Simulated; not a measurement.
**Geometry relaxation, with input and output: C3H5Si (charge +1)**

The run: geometry relaxation of C3H5Si, charge +1. Method and program: RKS PBE0-D4/def2-TZVP.

Figures and captions count atoms from 1; the log counts them from 0 in places.

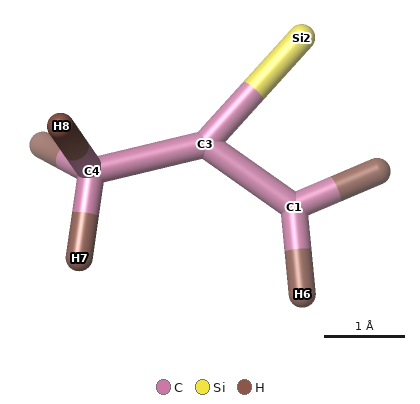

**Figure 1.** The input geometry (stick view, seen at a tilt; atoms are numbered from 1 in the order of the input). Bond lengths as drawn: C–C 1.36 to 1.48 Å, C–H 1.11 to 1.15 Å and C–Si 1.84 Å.

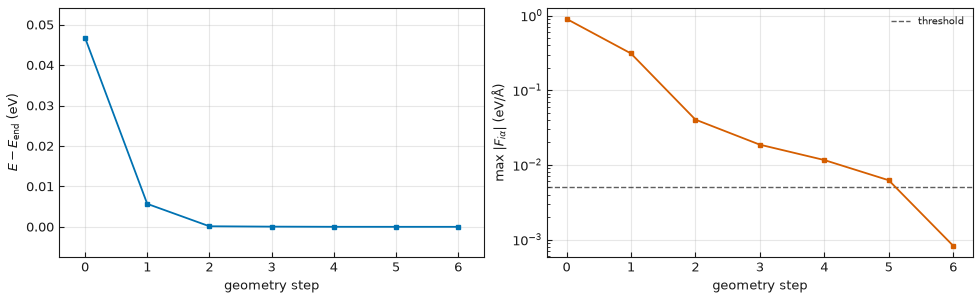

**Figure 2.** Progress of the relaxation, step by step (the first geometry is step 0 here and step 1 in the log).

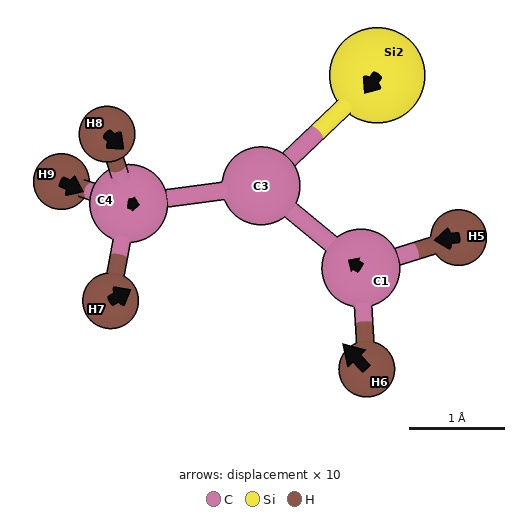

**Figure 3.** The starting structure with the displacements as black arrows, magnified 10 times (ball-and-stick view, seen at a tilt). The two geometries are laid on each other by the best rigid fit. The largest move after the best rigid fit is that of H6, 0.038 Å. By element the largest moves are H 0.038 Å, Si 0.026 Å, C 0.017 Å. Among the contacts that change: Si2–C3 1.836 → 1.804 Å, C1–H6 1.109 → 1.090 Å, C1–C3 1.363 → 1.345 Å, C1–H5 1.150 → 1.133 Å. Over 6 geometry steps the energy falls by 0.047 eV. Largest force component: 0.9 eV/Å at the start, 0.00083 eV/Å at the end. (Atoms are counted from 1 in the order of the input.)

The input and output of the run follow.

### The input
```yaml
crystal:
  periodic: [false, false, false]
  atoms:
    - {symbol: C, position_ang: [0.497344, 0.167296, -1.206706]}
    - {symbol: Si, position_ang: [-1.166027, 1.517100, -1.079846]}
    - {symbol: C, position_ang: [-0.266484, 0.266200, -0.082272]}
    - {symbol: C, position_ang: [-0.180966, -0.440587, 1.215602]}
    - {symbol: H, position_ang: [0.282638, 0.805991, -2.138747]}
    - {symbol: H, position_ang: [1.376463, -0.474882, -1.418133]}
    - {symbol: H, position_ang: [0.653262, -1.166353, 1.249555]}
    - {symbol: H, position_ang: [-0.060865, 0.294554, 2.039017]}
    - {symbol: H, position_ang: [-1.135366, -0.969317, 1.421531]}
basis:
  gaussian: {orbitals: def2-TZVP}
total_charge: 1
hamiltonian: {xc: pbe0, dispersion: d4}
relax: {f_tol: 0.005, max_steps: 200}
```

Command:
```bash
dft run in.yaml --threads 2 --pin off --events-out ev --progress --plain --max-ram 4352MiB
```

### Output
```
Functional definition: PBE0
  name "PBE0"
  cite "Adamo & Barone, J. Chem. Phys. 110, 6158 (1999) doi:10.1063/1.478522"
  cite "Perdew, Burke & Ernzerhof, Phys. Rev. Lett. 77, 3865 (1996) doi:10.1103/PhysRevLett.77.3865"
  parent pbe
  parameter a = 0.25
  parameter kappa = 0.804
  parameter beta = 0.06672455060314922
  exchange = (1 - a)*pbe_x(kappa = kappa, mu = beta*pi^2/3) + a*exact_x
  correlation = pbe_c(beta = beta)
1028 factors; their error is unknown
mean field evaluation 1: about -11036.8564 eV, gradient 8.3e1 eV
mean field evaluation 2: about -10969.9231 eV, gradient 1.6e2 eV
mean field evaluation 4: about -11053.8403 eV, gradient 1.7e1 eV
mean field evaluation 8: about -11054.5898 eV, gradient 5.7e-2 eV
mean field evaluation 16: about -11054.6131 eV, gradient 3.2e-5 eV
mean field -11054.61309160 eV, -406.2495380304 hartree, gradient 3.2e-5 eV, S^2 0.000000; 0 other end points of the search recorded, 0 dependent functions left out
the calculation of the forces begins
reference -11054.61312045 eV, -406.2495390905 hartree; 18, 18 occupied and 142, 142 virtual orbitals, 1028 factors
relax step   1: F+E_penalty+E_count = -11054.74291785 eV  Δ(F+E_penalty+E_count) = +0.000e0 eV  max|allowed force component| = 9.026e-1 eV/Å  Δτ_max = 0.0000 Å  (29 SCF iters, accepted)
these checks for a lower state are left out or cut short: starts, cluster_reference, orbital_swaps, neighbouring_geometries, increment
1028 factors; their error is unknown
mean field -11054.65370940 eV, -406.2510307071 hartree, gradient 7.4e-6 eV, S^2 0.000000; 0 other end points of the search recorded, 0 dependent functions left out
the calculation of the forces begins
reference -11054.65373816 eV, -406.2510317640 hartree; 18, 18 occupied and 142, 142 virtual orbitals, 1028 factors
relax step   2: F+E_penalty+E_count = -11054.78400040 eV  Δ(F+E_penalty+E_count) = -4.108e-2 eV  max|allowed force component| = 3.107e-1 eV/Å  Δτ_max = 0.0235 Å  (34 SCF iters, accepted)
these checks for a lower state are left out or cut short: starts, cluster_reference, orbital_swaps, neighbouring_geometries, increment
1028 factors; their error is unknown
mean field -11054.65906086 eV, -406.2512273697 hartree, gradient 7.1e-6 eV, S^2 0.000000; 0 other end points of the search recorded, 0 dependent functions left out
the calculation of the forces begins
reference -11054.65908957 eV, -406.2512284245 hartree; 18, 18 occupied and 142, 142 virtual orbitals, 1028 factors
relax step   3: F+E_penalty+E_count = -11054.78954939 eV  Δ(F+E_penalty+E_count) = -5.549e-3 eV  max|allowed force component| = 4.044e-2 eV/Å  Δτ_max = 0.0127 Å  (33 SCF iters, accepted)
these checks for a lower state are left out or cut short: starts, cluster_reference, orbital_swaps, neighbouring_geometries, increment
1028 factors; their error is unknown
mean field evaluation 32: about -11054.6362 eV, gradient 4.2e-1 eV
mean field -11054.65916162 eV, -406.2512310724 hartree, gradient 7.1e-6 eV, S^2 0.000000; 0 other end points of the search recorded, 0 dependent functions left out
the calculation of the forces begins
reference -11054.65919032 eV, -406.2512321271 hartree; 18, 18 occupied and 142, 142 virtual orbitals, 1028 factors
relax step   4: F+E_penalty+E_count = -11054.78963820 eV  Δ(F+E_penalty+E_count) = -8.881e-5 eV  max|allowed force component| = 1.866e-2 eV/Å  Δτ_max = 0.0022 Å  (35 SCF iters, accepted)
these checks for a lower state are left out or cut short: starts, cluster_reference, orbital_swaps, neighbouring_geometries, increment
1028 factors; their error is unknown
mean field -11054.65920810 eV, -406.2512327807 hartree, gradient 7.1e-6 eV, S^2 0.000000; 0 other end points of the search recorded, 0 dependent functions left out
the calculation of the forces begins
reference -11054.65923680 eV, -406.2512338354 hartree; 18, 18 occupied and 142, 142 virtual orbitals, 1028 factors
relax step   5: F+E_penalty+E_count = -11054.78967855 eV  Δ(F+E_penalty+E_count) = -4.035e-5 eV  max|allowed force component| = 1.163e-2 eV/Å  Δτ_max = 0.0034 Å  (35 SCF iters, accepted)
these checks for a lower state are left out or cut short: starts, cluster_reference, orbital_swaps, neighbouring_geometries, increment
1028 factors; their error is unknown
mean field -11054.65921177 eV, -406.2512329156 hartree, gradient 7.1e-6 eV, S^2 0.000000; 0 other end points of the search recorded, 0 dependent functions left out
the calculation of the forces begins
reference -11054.65924047 eV, -406.2512339703 hartree; 18, 18 occupied and 142, 142 virtual orbitals, 1028 factors
relax step   6: F+E_penalty+E_count = -11054.78968507 eV  Δ(F+E_penalty+E_count) = -6.517e-6 eV  max|allowed force component| = 6.234e-3 eV/Å  Δτ_max = 0.0011 Å  (33 SCF iters, accepted)
these checks for a lower state are left out or cut short: starts, cluster_reference, orbital_swaps, neighbouring_geometries, increment
1028 factors; their error is unknown
mean field -11054.65921743 eV, -406.2512331236 hartree, gradient 7.1e-6 eV, S^2 0.000000; 0 other end points of the search recorded, 0 dependent functions left out
the calculation of the forces begins
reference -11054.65924613 eV, -406.2512341783 hartree; 18, 18 occupied and 142, 142 virtual orbitals, 1028 factors
relax step   7: F+E_penalty+E_count = -11054.78968711 eV  Δ(F+E_penalty+E_count) = -2.040e-6 eV  max|allowed force component| = 8.285e-4 eV/Å  Δτ_max = 0.0004 Å  (34 SCF iters, accepted)
1028 factors; their error is unknown
mean field evaluation 64: about -11054.6592 eV, gradient 4.4e-3 eV
mean field -11054.65921743 eV, -406.2512331236 hartree, gradient 7.1e-6 eV, S^2 0.000000; 1 other end points of the search recorded, 0 dependent functions left out
the calculation of the forces begins
reference -11054.65924613 eV, -406.2512341783 hartree; 18, 18 occupied and 142, 142 virtual orbitals, 1028 factors
Total energy: -11054.78971581 eV, -406.2560288505 hartree
Atom 0 at     0.489469     0.167144    -1.192195 Å, force    -0.000115     0.000138     0.000828 eV/Å
Atom 1 at    -1.150223     1.499101    -1.069179 Å, force    -0.000222     0.000292    -0.000139 eV/Å
Atom 2 at    -0.268487     0.269924    -0.085848 Å, force     0.000109    -0.000140    -0.000602 eV/Å
Atom 3 at    -0.179033    -0.436546     1.204079 Å, force    -0.000542    -0.000038     0.000820 eV/Å
Atom 4 at     0.283417     0.792796    -2.114224 Å, force     0.000117    -0.000235     0.000132 eV/Å
Atom 5 at     1.352334    -0.468853    -1.389682 Å, force    -0.000024    -0.000046    -0.000258 eV/Å
Atom 6 at     0.644749    -1.149270     1.230633 Å, force     0.000548    -0.000233    -0.000314 eV/Å
Atom 7 at    -0.055333     0.287715     2.013606 Å, force    -0.000068    -0.000022    -0.000262 eV/Å
Atom 8 at    -1.116894    -0.962010     1.402811 Å, force     0.000197     0.000285    -0.000206 eV/Å
Dipole moment:    -0.019457     0.136572    -0.245573 e Å
```

### Trajectory as extended XYZ (Å, eV, eV/Å), 7 frames, from step=1 to step=7
```
9
Properties=species:S:1:pos:R:3:forces:R:3 step=1 energy=-11054.74292
C     0.4973    0.1673   -1.2067   -0.1651  -0.0218   0.3435
Si   -1.1660    1.5171   -1.0798    0.4152  -0.5103   0.3235
C    -0.2665    0.2662   -0.0823    0.2079   0.2643  -0.9026
C    -0.1810   -0.4406    1.2156   -0.0190  -0.1348   0.3065
H     0.2826    0.8060   -2.1387    0.0301  -0.2209   0.3946
H     1.3765   -0.4749   -1.4181   -0.4969   0.3549   0.1326
H     0.6533   -1.1664    1.2496   -0.4103   0.3621  -0.0270
H    -0.0609    0.2946    2.0390   -0.0294  -0.3387  -0.4286
H    -1.1354   -0.9693    1.4215    0.4676   0.2453  -0.1426
9
Properties=species:S:1:pos:R:3:forces:R:3 step=2 energy=-11054.78400
C     0.4943    0.1652   -1.1953   -0.0945   0.0483   0.0526
Si   -1.1592    1.5076   -1.0713    0.2252  -0.2656   0.1524
C    -0.2653    0.2669   -0.0851   -0.0117   0.1625  -0.3107
C    -0.1793   -0.4379    1.2071   -0.0168  -0.0382   0.1100
H     0.2815    0.7964   -2.1190    0.0180  -0.0700   0.1170
H     1.3615   -0.4712   -1.4004   -0.1360   0.0977   0.0405
H     0.6465   -1.1548    1.2383   -0.1116   0.0992  -0.0091
H    -0.0571    0.2910    2.0193   -0.0110  -0.1049  -0.1192
H    -1.1228   -0.9632    1.4064    0.1385   0.0712  -0.0337
9
Properties=species:S:1:pos:R:3:forces:R:3 step=3 energy=-11054.78955
C     0.4911    0.1651   -1.1928   -0.0167   0.0404  -0.0252
Si   -1.1517    1.4983   -1.0669    0.0254  -0.0198  -0.0030
C    -0.2661    0.2679   -0.0869   -0.0276   0.0087   0.0274
C    -0.1797   -0.4362    1.2044    0.0116  -0.0103  -0.0055
H     0.2824    0.7943   -2.1126    0.0034  -0.0067  -0.0042
H     1.3547   -0.4680   -1.3943    0.0065  -0.0117   0.0037
H     0.6431   -1.1498    1.2332    0.0061  -0.0056   0.0012
H    -0.0558    0.2887    2.0130    0.0007   0.0088   0.0051
H    -1.1179   -0.9604    1.4029   -0.0094  -0.0038   0.0004
9
Properties=species:S:1:pos:R:3:forces:R:3 step=4 energy=-11054.78964
C     0.4913    0.1670   -1.1923   -0.0166   0.0070  -0.0172
Si   -1.1501    1.4985   -1.0674    0.0058  -0.0018  -0.0070
C    -0.2665    0.2688   -0.0862   -0.0078  -0.0018   0.0187
C    -0.1795   -0.4365    1.2045    0.0101  -0.0035  -0.0017
H     0.2814    0.7929   -2.1139    0.0072   0.0003   0.0011
H     1.3539   -0.4681   -1.3936    0.0032  -0.0009   0.0058
H     0.6437   -1.1498    1.2331    0.0010  -0.0009  -0.0003
H    -0.0562    0.2884    2.0134   -0.0004   0.0015   0.0016
H    -1.1179   -0.9612    1.4025   -0.0024   0.0001  -0.0009
9
Properties=species:S:1:pos:R:3:forces:R:3 step=5 energy=-11054.78968
C     0.4896    0.1669   -1.1919   -0.0016   0.0042  -0.0056
Si   -1.1499    1.4988   -1.0693   -0.0016   0.0011   0.0007
C    -0.2683    0.2697   -0.0857    0.0054  -0.0016  -0.0039
C    -0.1788   -0.4366    1.2040   -0.0070  -0.0001   0.0116
H     0.2827    0.7930   -2.1136    0.0031  -0.0015  -0.0023
H     1.3525   -0.4686   -1.3906   -0.0007  -0.0002   0.0015
H     0.6449   -1.1496    1.2313   -0.0019   0.0025  -0.0023
H    -0.0556    0.2880    2.0134    0.0008  -0.0033  -0.0014
H    -1.1172   -0.9615    1.4023    0.0036  -0.0011   0.0017
9
Properties=species:S:1:pos:R:3:forces:R:3 step=6 energy=-11054.78968
C     0.4895    0.1671   -1.1921    0.0002   0.0020  -0.0043
Si   -1.1503    1.4990   -1.0691   -0.0003   0.0007  -0.0007
C    -0.2684    0.2699   -0.0858    0.0006  -0.0002   0.0009
C    -0.1788   -0.4366    1.2040   -0.0062   0.0023   0.0057
H     0.2833    0.7928   -2.1142    0.0013  -0.0018   0.0013
H     1.3523   -0.4689   -1.3895   -0.0001   0.0004  -0.0008
H     0.6449   -1.1494    1.2305   -0.0004   0.0001   0.0002
H    -0.0555    0.2878    2.0136    0.0015  -0.0024  -0.0022
H    -1.1170   -0.9617    1.4026    0.0033  -0.0011  -0.0001
9
Properties=species:S:1:pos:R:3:forces:R:3 step=7 energy=-11054.78969
C     0.4895    0.1671   -1.1922   -0.0001   0.0001   0.0008
Si   -1.1502    1.4991   -1.0692   -0.0002   0.0003  -0.0001
C    -0.2685    0.2699   -0.0858    0.0001  -0.0001  -0.0006
C    -0.1790   -0.4365    1.2041   -0.0005   0.0000   0.0008
H     0.2834    0.7928   -2.1142    0.0001  -0.0002   0.0001
H     1.3523   -0.4689   -1.3897    0.0000   0.0000  -0.0003
H     0.6447   -1.1493    1.2306    0.0005  -0.0002  -0.0003
H    -0.0553    0.2877    2.0136   -0.0001   0.0000  -0.0003
H    -1.1169   -0.9620    1.4028    0.0002   0.0003  -0.0002
```

### Summary

| quantity | value |
| --- | --- |
| outcome | converged |
| total energy | −11054.7897 eV |
| mean-field energy | −11054.6592 eV |
| dispersion energy | −0.1305 eV |
| SCF solution under orbital rotations | stable |
| largest force (length of the vector) at the end | 0.001 eV/Å |
| hardware | 2 threads of AMD EPYC, 15 GiB of memory available, shared host |
| wall time | 16 s (CPU time 29 s) |
| peak memory | 0.33 GiB |
